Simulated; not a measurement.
# Bi2Pd: properties at the relaxed cell

This session takes Bi2Pd and sets out to compute bands, density of states and charges and compare with the cell as listed.

Program: an electronic-structure code. Level of theory: DFT PBEsol, scalar-relativistic, plane waves, PAW. These are calculated values, not measurements.

1 further run of the same task is left out (set aside as unsound or not needed).

## 1. The starting structure

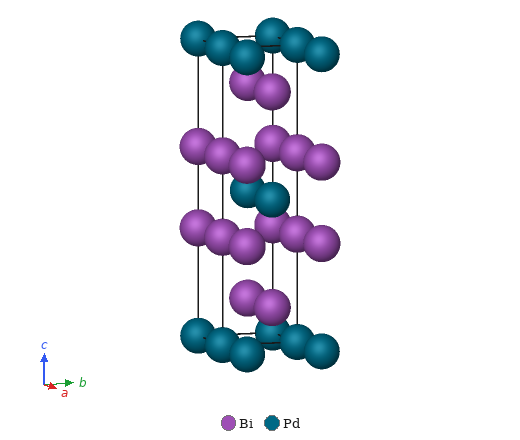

Start, viewed slightly off an axis; bismuth purple, palladium blue. 2×1×1 cells are drawn. Atoms on the faces are drawn again on the opposite ones. The cell drawn here is the conventional one.

As a file:

```
CELL_PARAMETERS angstrom
-1.67995 1.67995 6.39993
1.67995 -1.67995 6.39993
1.67995 1.67995 -6.39993
ATOMIC_POSITIONS crystal
Bi 0.36303 0.36303 0.00000
Bi 0.63697 0.63697 0.00000
Pd 0.00000 0.00000 0.00000
```

This cell was relaxed beforehand with the same method: volume 24.08 Å³/atom, gap on the mesh none (metal).

## 2. Static run: bands, density of states and charges

input.yaml

```yaml
crystal:
  lattice:
    - [-1.6799498861, 1.6799498861, 6.3999301451]
    - [1.6799498861, -1.6799498861, 6.3999301451]
    - [1.6799498861, 1.6799498861, -6.3999301451]
  atoms:
    - { symbol: Bi, position: [0.3630299812, 0.3630299812, 0.0] }
    - { symbol: Bi, position: [0.6369700188, 0.6369700188, 0.0] }
    - { symbol: Pd, position: [0.0, 0.0, 0.0] }
basis:
  ecutwfc: 420
kpoints:
  mp_grid: { grid: [18, 18, 18] }
  band_path:
    path:
      - [[0.0, 0.0, 0.0], [0.0, 0.0, 0.5], [0.25, 0.25, 0.25], [0.0, 0.5, 0.0], [0.0, 0.0, 0.0], [0.5, 0.5, -0.5], [0.26722591, 0.73277409, -0.26722591]]
      - [[-0.26722591, 0.26722591, 0.26722591], [0.0, 0.0, 0.0]]
      - [[0.0, 0.0, 0.5], [-0.03445182, 0.03445182, 0.5]]
      - [[0.5, 0.5, -0.03445182], [0.5, 0.5, -0.5]]
    npoints: 14
hamiltonian:
  xc: pbesol
scf:
  occupations: { method: gaussian, width: 0.1 }
  n_extra_bands: 7
output:
  forces: true
  stress: true
  eigenvalues: true
  populations: true
  dos: { projected: true, de: 0.02, nscf_kmesh: { grid: [27, 27, 27] } }
  bader: true
  write_density: true
  write_potential: true
  elf: true
  volumetric_format: npy
```

The run is started by

```
> dft run input.yaml --threads 1 --pin off --max-ram 2560MiB --backend cpu --events-out ev --progress --plain --runs-dir out
```

Log:

```text
Warning: RAYON_NUM_THREADS=1 ignored (pool sized by the plan → 1); use --threads N
basis.fft_grid_basis auto: the FFT boxes are laid along the combinations [[1, -1, 0], [0, 1, 0], [1, 0, 1]] of the cell's own vectors, 4.752, 6.827 and 3.360 Å long. The dense box has 32×48×24 points. Along the cell's own vectors, as sized, it would have 48×48×48, 3.00 times as many. Of the 16 symmetry operations that the crystal satisfies within crystal.symmetry.tolerance (time reversal apart; of a slab, those that keep its plane) the dense box along the cell's own vectors carries 16, and the one as laid loses 14 of those. basis.fft_grid_basis: typed keeps the cell's own vectors: state it where this run's energies or levels are differenced outside the engine with another run's, or held beside a run that keeps those vectors. Those combinations have planes normal to reciprocal vector 3, as the cell's own vectors have. Each planar average written beside output.write_density, output.write_potential has a row for each plane of the box: 24. The volumetric files lie along those combinations, not along the cell's own vectors: a cube or XSF file states them, and fields.json those of NumPy files.
scf.n_extra_bands = 7 over 24 filled bands (N_el = 48.0): the run solves 31 bands
Engine: dft, x86_64-unknown-linux-gnu
Pseudopotentials: kind: paw
Pseudopotential: Bi, paw, valence charge 15, recommended cutoff 420 eV (normal), Bi.paw
Pseudopotential: Pd, paw, valence charge 18, recommended cutoff 420 eV (normal), Pd.paw
Functional definition: PBEsol
  exchange = pbesol_x
  correlation = pbesol_c
Crystal: 3 atoms, lattice volume = 72.248 Å³
Basis set: ecut = 420 eV, 1417 PW (Γ), FFT grids on a1−a2, a2, a1+a3, exchange–correlation on 64×96×48 points (8 copies of the dense FFT grid, shifted against one another)
Bands: 31, of which v1, the nominal top of the filled ones, is band 24 counted from 1 (23 counted from 0)
Symmetry: 16 space group operations
Space group: I4/mmm (ITA 139), of the structure as read, at distance tolerance 4.2e-5 Å
k-points: 480 of 5832
Non-local potential: Bi, projectors of the file, l = 0: 2, l = 1: 2, l = 2: 2, l = 3: 2
Non-local potential: Pd, projectors of the file, l = 0: 2, l = 1: 2, l = 2: 2, l = 3: 1
PAW form: soft (Blöchl's): semilocal exchange-correlation on the pseudo side does not see the compensation charge
PAW frozen core: Bi, regenerated for the run's functional, and the local potential with it (the file was generated under x = pbe(κ = 0.804, μ = 0.2195149727645171), c = pbe(β = 0.06672455060314922))
PAW frozen core: Pd, regenerated for the run's functional, and the local potential with it (the file was generated under x = pbe(κ = 0.804, μ = 0.2195149727645171), c = pbe(β = 0.06672455060314922))
PAW one-centre angular grid: Bi, 590 points (default); XC on 64 Gauss nodes
PAW one-centre angular grid: Pd, 590 points (default); XC on 64 Gauss nodes
Initial density: superposition of atomic densities (neutral atoms: chi_scale 0, normalization atom), corrected by the library's trained network
Initial wavefunctions: pseudopotential atomic-orbital guess
Functional: x = pbesol(κ = 0.804, μ = 0.12345679012345678), c = pbesol(β = 0.046)
SCF iter   1: F=—  HF=-31391.371330 eV  |F-HF|=—  |Δ(HF+E_count)|=         —  Δρ=7.72e-3  dr2=6.53e-2  ethr=1.77e-3  ⟨swp⟩=7.4  Hψ=65261  notcnv=0  defer=25
preconditioner: auto → Kerker (q_TF=auto, 2.549 Å⁻¹)  [metal: Δε(μ)=0.019 eV  Ē_g=18.484 eV  σ=0.100 eV  W_gap=0.11  n_scr=20 (ndim 8)  ℏωp=27.6 eV  f_vac=0.000  D(μ)=1.28/eV (n_scr^D=2)]
SCF iter   2: F=—  HF=-31391.364562 eV  |F-HF|=—  |Δ(HF+E_count)|=   6.77e-3  Δρ=2.99e-3  dr2=1.27e-2  ethr=1.36e-4  ⟨swp⟩=1.0  Hψ=18737  notcnv=0  defer=34
SCF iter   3: F=—  HF=-31391.362996 eV  |F-HF|=—  |Δ(HF+E_count)|=   1.57e-3  Δρ=7.03e-4  dr2=1.19e-3  ethr=2.64e-5  ⟨swp⟩=1.8  Hψ=14565  notcnv=0  defer=34
SCF iter   4: F=—  HF=-31391.362820 eV  |F-HF|=—  |Δ(HF+E_count)|=   1.76e-4  Δρ=1.57e-4  dr2=6.34e-5  ethr=2.47e-6  ⟨swp⟩=2.0  Hψ=15767  notcnv=0  defer=34
SCF iter   5: F=—  HF=-31391.362811 eV  |F-HF|=—  |Δ(HF+E_count)|=   9.51e-6  Δρ=4.51e-5  dr2=4.64e-6  ethr=1.32e-7  ⟨swp⟩=2.0  Hψ=17861  notcnv=0  defer=34
SCF iter   6: F=—  HF=-31391.362810 eV  |F-HF|=—  |Δ(HF+E_count)|=   5.37e-7  Δρ=1.13e-5  dr2=1.72e-7  ethr=9.66e-9  ⟨swp⟩=2.0  Hψ=17003  notcnv=0  defer=34
SCF iter   7: F=-31391.362810 eV  HF=-31391.362810 eV  |F-HF|=5.35e-9  |Δ(HF+E_count)|=   2.74e-8  Δρ=3.58e-6  dr2=1.30e-8  ethr=2.08e-10  ⟨swp⟩=13.4  Hψ=117934  notcnv=0
SCF 1 converged in 7 iterations: F = -31391.362810 eV  dr2 = 1.30e-8
NSCF: frozen V_eff on 130 k-points
NSCF: frozen V_eff on 1470 k-points
SCF converged after 7 iterations
Free energy (F): -31391.362810 eV
Harris-Foulkes:  -31391.362810 eV  (|F-HF|=5.35e-9)
Internal energy: -31391.356630 eV  (E = F + TS)
E sigma→0 (E₀):  -31391.359720 eV
Entropy (-TS):   -0.006180 eV (-2.060 meV/atom)
Fermi energy:    14.572361 eV
--- Per-component energies (eV) ---
  E_band       = -330.645116
  E_kinetic    = 1121.774629
  E_local      = -5415.089861  (includes V_loc(G=0)·N_el)
  E_nonlocal   = 1344.744506
  E_hartree    = 2012.603281
  E_xc         = -469.579787
  E_vxc        = -501.228930  (∫ρ·V_xc dr)
  E_paw        = -24705.142248  (= ΣΔE_a)
  E_vpaw       = -906.051818  (= ΣTr[D̂ρ^β])
  E_aug_tail   = -0.000740  (compensation charges beyond the density's cutoff)
  E_ewald      = -5281.148438
  E_core_change = 0.482029  (= ΣΔE_core)
  E_smearing   = -0.006180  (= −TS)
  E_closure    = 0.000000  (closes the sum)
  Σ components = -31391.362810   (vs F -31391.362810, Δ=0.00e0)
--- Forces (eV/Å), atoms counted from 1 ---
  atom   1  Bi     0.00000000     0.00000000    -0.00032181
  atom   2  Bi     0.00000000     0.00000000     0.00032181
  atom   3  Pd     0.00000000     0.00000000     0.00000000
  max |Σ_I F_I| component: 5.92e-31 eV/Å
--- Stress (GPa, compression-positive) ---
        0.004403       0.000000      -0.000000
        0.000000       0.004403       0.000000
       -0.000000       0.000000       0.004470
  P = ⅓ Tr σ = 0.0044 GPa (0.044 kbar)
--- Band table (eV; the first three rows and the last of 480) ---
  k-point 0: bands = ["-70.0953", "-35.8761", "-35.8613", "-35.8613", "-8.6749", "-8.6647", "-8.5928", "-8.5304", "-8.4762", "-8.4762", "-8.4548", "-8.4548", "-8.4354", "-8.4223", "0.8454", "2.8774", "8.1539", "10.5823", "11.3152", "11.3152", "11.7396", "11.9268", "16.4147", "16.9804", "16.9804", "17.6820", "17.6820", "19.2577", "20.5350", "21.3389", "23.3111"]
  k-point 1: bands = ["-70.0952", "-35.8760", "-35.8620", "-35.8620", "-8.6653", "-8.6554", "-8.5892", "-8.5264", "-8.4785", "-8.4761", "-8.4596", "-8.4565", "-8.4386", "-8.4264", "0.9236", "2.9292", "8.2486", "10.6019", "11.2698", "11.3428", "11.7417", "11.8697", "15.9759", "16.3487", "16.7311", "17.2547", "17.6920", "20.0075", "21.1660", "21.9162", "23.3694"]
  k-point 2: bands = ["-70.0950", "-35.8756", "-35.8638", "-35.8638", "-8.6375", "-8.6284", "-8.5791", "-8.5155", "-8.4852", "-8.4756", "-8.4728", "-8.4612", "-8.4483", "-8.4381", "1.1556", "3.0834", "8.5238", "10.6598", "11.1327", "11.4271", "11.6944", "11.7451", "15.0280", "15.3845", "16.1104", "16.4123", "17.8282", "21.2076", "22.5037", "23.2055", "23.4361"]
  k-point 479: bands = ["-70.0953", "-35.8761", "-35.8613", "-35.8613", "-8.6801", "-8.6595", "-8.6036", "-8.5183", "-8.4949", "-8.4949", "-8.4360", "-8.4360", "-8.4322", "-8.4255", "1.6001", "1.6733", "10.0660", "10.5823", "11.3575", "11.3575", "11.7972", "11.9269", "12.9377", "15.9939", "15.9939", "19.3209", "19.3209", "20.5084", "21.5556", "21.9400", "22.7123"]
--- Löwdin populations: 3 sites ---
  site symbol       q [e]
     0     Bi     15.1923
     1     Bi     15.1923
     2     Pd     17.3689
  spilling = 0.005137 (of n_electrons = 48.000000)
--- Bader charges: 3 sites ---
  site symbol  charge [e]  shift [e]
     0     Bi      0.2455     0.0000
     1     Bi      0.2455     0.0000
     2     Pd     -0.4909     0.0000
  estimated error of the sums over rays = 3.9e-4 e
```

Run time: 8 min. Hardware: 1 thread of Intel Xeon at 2.50GHz (Skylake/Cascade Lake), shared host; peak memory 1.9 GiB.

Site by site:

| atom | Löwdin electrons | Bader charge (e) | Bader volume (Å³) |
| --- | --- | --- | --- |
| Bi1 | 15.19 | +0.25 | 26.5 |
| Bi2 | 15.19 | +0.25 | 26.5 |
| Pd3 | 17.37 | -0.49 | 19.3 |

The Löwdin counts miss 0.25 of the 48 electrons, which the atomic orbitals do not span, so they are no charges.

From bands.tsv, the levels nearest the Fermi level at the path's corners, in eV from the Fermi level:

```
point  band 21  band 22  band 23  band 24  band 25  band 26  band 27  band 28
    Γ    -2.83    -2.65     1.84     2.41     2.41     3.11     3.11     4.68
    X    -3.29    -2.92    -2.00    -1.01     0.51     0.94     1.04     2.06
    P    -3.76    -2.95    -2.00    -0.30    -0.30     0.95     0.99     2.39
    N    -3.23    -2.88    -2.23    -1.81     1.04     4.51     4.61     4.82
    Γ    -2.83    -2.65     1.84     2.41     2.41     3.11     3.11     4.68
    M    -2.77    -2.65    -1.64     1.42     1.42     4.75     4.75     5.94
    S    -2.88    -2.87    -2.75    -1.50     1.36     2.94     4.63     4.63
   S0    -2.88    -2.87    -2.75    -1.50     1.36     2.94     4.63     4.63
    Γ    -2.83    -2.65     1.84     2.41     2.41     3.11     3.11     4.68
    X    -3.29    -2.92    -2.00    -1.01     0.51     0.94     1.04     2.06
    R    -3.44    -2.81    -2.00    -1.16     0.53     1.03     1.21     2.11
    G    -3.44    -2.81    -2.00    -1.16     0.53     1.03     1.21     2.11
    M    -2.77    -2.65    -1.64     1.42     1.42     4.75     4.75     5.94
```

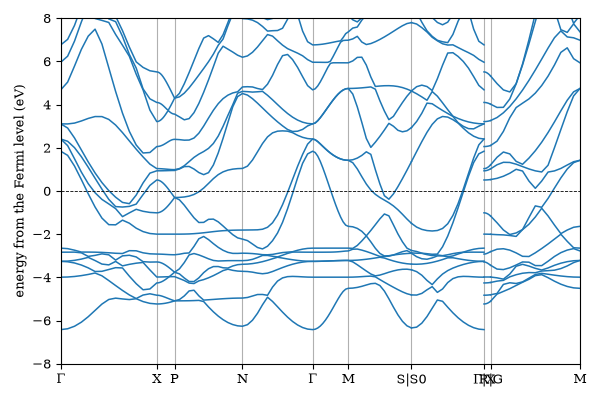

Bands along the path. Deeper bands lie below the window drawn.

States per cell in windows of 1 eV, from dos.tsv and pdos.tsv (zero at the Fermi level):

```
from  to  total  Bi 6p  Pd 4d
  -8  -7   0.00   0.00   0.00
  -7  -6   0.17   0.14   0.03
  -6  -5   1.05   0.73   0.27
  -5  -4   2.92   1.45   1.37
  -4  -3   5.37   0.92   4.27
  -3  -2   3.06   0.92   1.97
  -2  -1   2.49   1.24   1.10
  -1   0   0.92   0.63   0.20
   0   1   1.58   1.18   0.25
   1   2   1.73   1.35   0.17
   2   3   1.64   1.17   0.10
   3   4   1.56   0.84   0.05
```

The solved bands begin to run out at 4.3 eV, so nothing above is shown.

A further 32 or so states lie below the table's range.

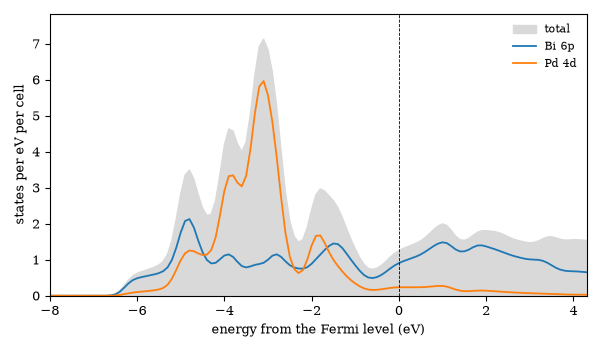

Total and projected density of states, smoothed over about 0.40 eV.

Axes a, b and c in the maps are those of this run's conventional cell (a, b, c = 3.360, 3.360, 12.800 Å).

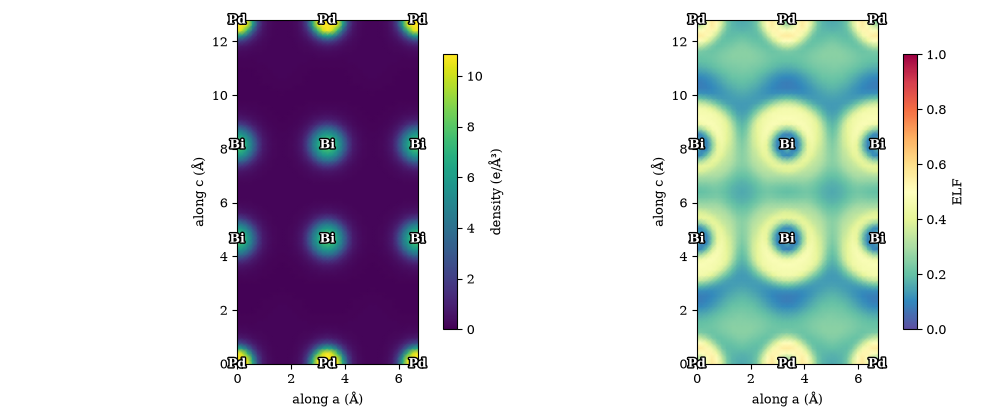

Density (left) and ELF (right) in a lattice plane of the grid's cell (edges 3.36 and 12.80 Å, at 0.000 of the third edge), which holds Bi and Pd. Only atoms in the plane are labelled; the density scale stops at 10.85 e/Å³. Both are smooth fields of the valence electrons: close to the nuclei they are not physical.

## 3. The cell as listed, for comparison

input.yaml

```yaml
crystal:
  lattice:
    - [-1.681, 1.681, 6.4915]
    - [1.681, -1.681, 6.4915]
    - [1.681, 1.681, -6.4915]
  atoms:
    - { symbol: Bi, position: [0.363, 0.363, 0.0] }
    - { symbol: Bi, position: [0.637, 0.637, 0.0] }
    - { symbol: Pd, position: [0.0, 0.0, 0.0] }
basis:
  ecutwfc: 420
kpoints:
  mp_grid: { grid: [18, 18, 18] }
hamiltonian:
  xc: pbesol
scf:
  occupations: { method: gaussian, width: 0.1 }
output:
  forces: true
  stress: true
  eigenvalues: true
  populations: true
```

The run is started by

```
> dft run input.yaml --threads 1 --pin off --max-ram 2560MiB --backend cpu --events-out ev --progress --plain --runs-dir out
```

Log:

```text
Warning: RAYON_NUM_THREADS=1 ignored (pool sized by the plan → 1); use --threads N
basis.fft_grid_basis auto: the FFT boxes are laid along the combinations [[1, 0, 1], [0, 1, 1], [0, 0, 1]] of the cell's own vectors, 3.362, 3.362 and 6.913 Å long. The dense box has 24×24×48 points. Along the cell's own vectors, as sized, it would have 48×48×48, 4.00 times as many. Of the 16 symmetry operations that the crystal satisfies within crystal.symmetry.tolerance (time reversal apart; of a slab, those that keep its plane) the dense box along the cell's own vectors carries 16, and the one as laid loses 12 of those. basis.fft_grid_basis: typed keeps the cell's own vectors: state it where this run's energies or levels are differenced outside the engine with another run's, or held beside a run that keeps those vectors.
[... 7 set-up lines as earlier in the session ...]
Crystal: 3 atoms, lattice volume = 73.374 Å³
Basis set: ecut = 420 eV, 1425 PW (Γ), FFT grids on a1+a3, a2+a3, a3, exchange–correlation on 48×48×96 points (8 copies of the dense FFT grid, shifted against one another)
Bands: 29, of which v1, the nominal top of the filled ones, is band 24 counted from 1 (23 counted from 0)
[... 2 set-up lines as earlier in the session ...]
k-points: 480 of 5832
[... 10 set-up lines as earlier in the session ...]
SCF iter   1: F=—  HF=-31391.365784 eV  |F-HF|=—  |Δ(HF+E_count)|=         —  Δρ=7.76e-3  dr2=6.68e-2  ethr=1.77e-3  ⟨swp⟩=6.3  Hψ=56627  notcnv=0
preconditioner: auto → Kerker (q_TF=auto, 2.542 Å⁻¹)  [metal: Δε(μ)=0.009 eV  Ē_g=17.211 eV  σ=0.100 eV  W_gap=0.05  n_scr=20 (ndim 8)  ℏωp=27.4 eV  f_vac=0.000  D(μ)=1.28/eV (n_scr^D=2)]
SCF iter   2: F=—  HF=-31391.358831 eV  |F-HF|=—  |Δ(HF+E_count)|=   6.95e-3  Δρ=2.89e-3  dr2=1.19e-2  ethr=1.39e-4  ⟨swp⟩=1.1  Hψ=17818  notcnv=0  defer=1
SCF iter   3: F=—  HF=-31391.357382 eV  |F-HF|=—  |Δ(HF+E_count)|=   1.45e-3  Δρ=7.11e-4  dr2=1.14e-3  ethr=2.48e-5  ⟨swp⟩=1.8  Hψ=14584  notcnv=0  defer=1
SCF iter   4: F=—  HF=-31391.357211 eV  |F-HF|=—  |Δ(HF+E_count)|=   1.71e-4  Δρ=1.55e-4  dr2=6.19e-5  ethr=2.38e-6  ⟨swp⟩=2.0  Hψ=16010  notcnv=0  defer=1
SCF iter   5: F=—  HF=-31391.357192 eV  |F-HF|=—  |Δ(HF+E_count)|=   1.84e-5  Δρ=4.41e-5  dr2=4.56e-6  ethr=1.29e-7  ⟨swp⟩=2.0  Hψ=17719  notcnv=0  defer=1
SCF iter   6: F=—  HF=-31391.357192 eV  |F-HF|=—  |Δ(HF+E_count)|=   5.22e-7  Δρ=1.09e-5  dr2=1.69e-7  ethr=9.51e-9  ⟨swp⟩=2.0  Hψ=16981  notcnv=0  defer=1
SCF iter   7: F=-31391.357192 eV  HF=-31391.357192 eV  |F-HF|=6.22e-9  |Δ(HF+E_count)|=   2.49e-8  Δρ=3.53e-6  dr2=1.41e-8  ethr=2.08e-10  ⟨swp⟩=8.4  Hψ=69363  notcnv=0
SCF 1 converged in 7 iterations: F = -31391.357192 eV  dr2 = 1.41e-8
SCF converged after 7 iterations
Free energy (F): -31391.357192 eV
Harris-Foulkes:  -31391.357192 eV  (|F-HF|=6.22e-9)
Internal energy: -31391.351008 eV  (E = F + TS)
E sigma→0 (E₀):  -31391.354100 eV
Entropy (-TS):   -0.006184 eV (-2.061 meV/atom)
Fermi energy:    14.260638 eV
--- Per-component energies (eV) ---
  E_band       = -343.152761
  E_kinetic    = 1120.879155
  E_local      = -5471.597091  (includes V_loc(G=0)·N_el)
  E_nonlocal   = 1344.751797
  E_hartree    = 2034.757418
  E_xc         = -469.132326
  E_vxc        = -500.633194  (∫ρ·V_xc dr)
  E_paw        = -24705.136009  (= ΣΔE_a)
  E_vpaw       = -906.068815  (= ΣTr[D̂ρ^β])
  E_aug_tail   = -0.000731  (compensation charges beyond the density's cutoff)
  E_ewald      = -5246.355248
  E_core_change = 0.482029  (= ΣΔE_core)
  E_smearing   = -0.006184  (= −TS)
  E_closure    = -0.000000  (closes the sum)
  Σ components = -31391.357192   (vs F -31391.357192, Δ=0.00e0)
--- Forces (eV/Å), atoms counted from 1 ---
  atom   1  Bi     0.00000000     0.00000000     0.10975349
  atom   2  Bi     0.00000000     0.00000000    -0.10975349
  atom   3  Pd     0.00000000     0.00000000     0.00000000
  max |Σ_I F_I| component: 1.39e-17 eV/Å
--- Stress (GPa, compression-positive) ---
       -1.141374      -0.000000       0.000000
       -0.000000      -1.141374      -0.000000
        0.000000      -0.000000      -1.603195
  P = ⅓ Tr σ = -1.2953 GPa (-12.953 kbar)
--- Band table (eV; the first three rows and the last of 480) ---
  k-point 0: bands = ["-70.3373", "-36.1205", "-36.0997", "-36.0997", "-8.9617", "-8.9524", "-8.8752", "-8.8204", "-8.7632", "-8.7632", "-8.7427", "-8.7427", "-8.7232", "-8.7119", "0.6541", "2.5542", "7.9574", "10.3709", "11.0993", "11.0993", "11.4583", "11.7096", "15.9236", "16.7316", "16.7316", "17.4002", "17.4002", "18.8146", "20.2458"]
  k-point 1: bands = ["-70.3372", "-36.1204", "-36.1003", "-36.1003", "-8.9522", "-8.9432", "-8.8716", "-8.8165", "-8.7655", "-8.7633", "-8.7471", "-8.7443", "-8.7265", "-8.7159", "0.7317", "2.6070", "8.0518", "10.3909", "11.0544", "11.1231", "11.4611", "11.6541", "15.5814", "16.0831", "16.4770", "16.9755", "17.2999", "19.5543", "20.8946"]
  k-point 2: bands = ["-70.3371", "-36.1200", "-36.1022", "-36.1021", "-8.9247", "-8.9164", "-8.8614", "-8.8056", "-8.7720", "-8.7634", "-8.7595", "-8.7490", "-8.7363", "-8.7275", "0.9619", "2.7640", "8.3266", "10.4497", "10.9190", "11.1969", "11.4640", "11.4858", "14.7247", "15.1121", "15.8461", "16.1345", "17.3434", "20.6820", "22.2460"]
  k-point 479: bands = ["-70.3373", "-36.1205", "-36.0997", "-36.0997", "-8.9661", "-8.9480", "-8.8838", "-8.8108", "-8.7789", "-8.7789", "-8.7269", "-8.7269", "-8.7205", "-8.7146", "1.3590", "1.4487", "9.7997", "10.3709", "11.1373", "11.1373", "11.4414", "11.7097", "12.5813", "15.7894", "15.7894", "18.9438", "18.9438", "20.2428", "21.3052"]
--- Löwdin populations: 3 sites ---
  site symbol       q [e]
     0     Bi     15.1924
     1     Bi     15.1924
     2     Pd     17.3704
  spilling = 0.005099 (of n_electrons = 48.000000)
```

Wall time 2.1 min (1 thread of Intel Xeon at 2.50GHz (Skylake/Cascade Lake), shared host); peak memory 0.91 GiB.

By site:

| atom | Löwdin electrons |
| --- | --- |
| Bi1 | 15.19 |
| Bi2 | 15.19 |
| Pd3 | 17.37 |

The Löwdin counts miss 0.24 of the 48 electrons, which the atomic orbitals do not span, so they are no charges.

(Part 1 of 2 ends here.)
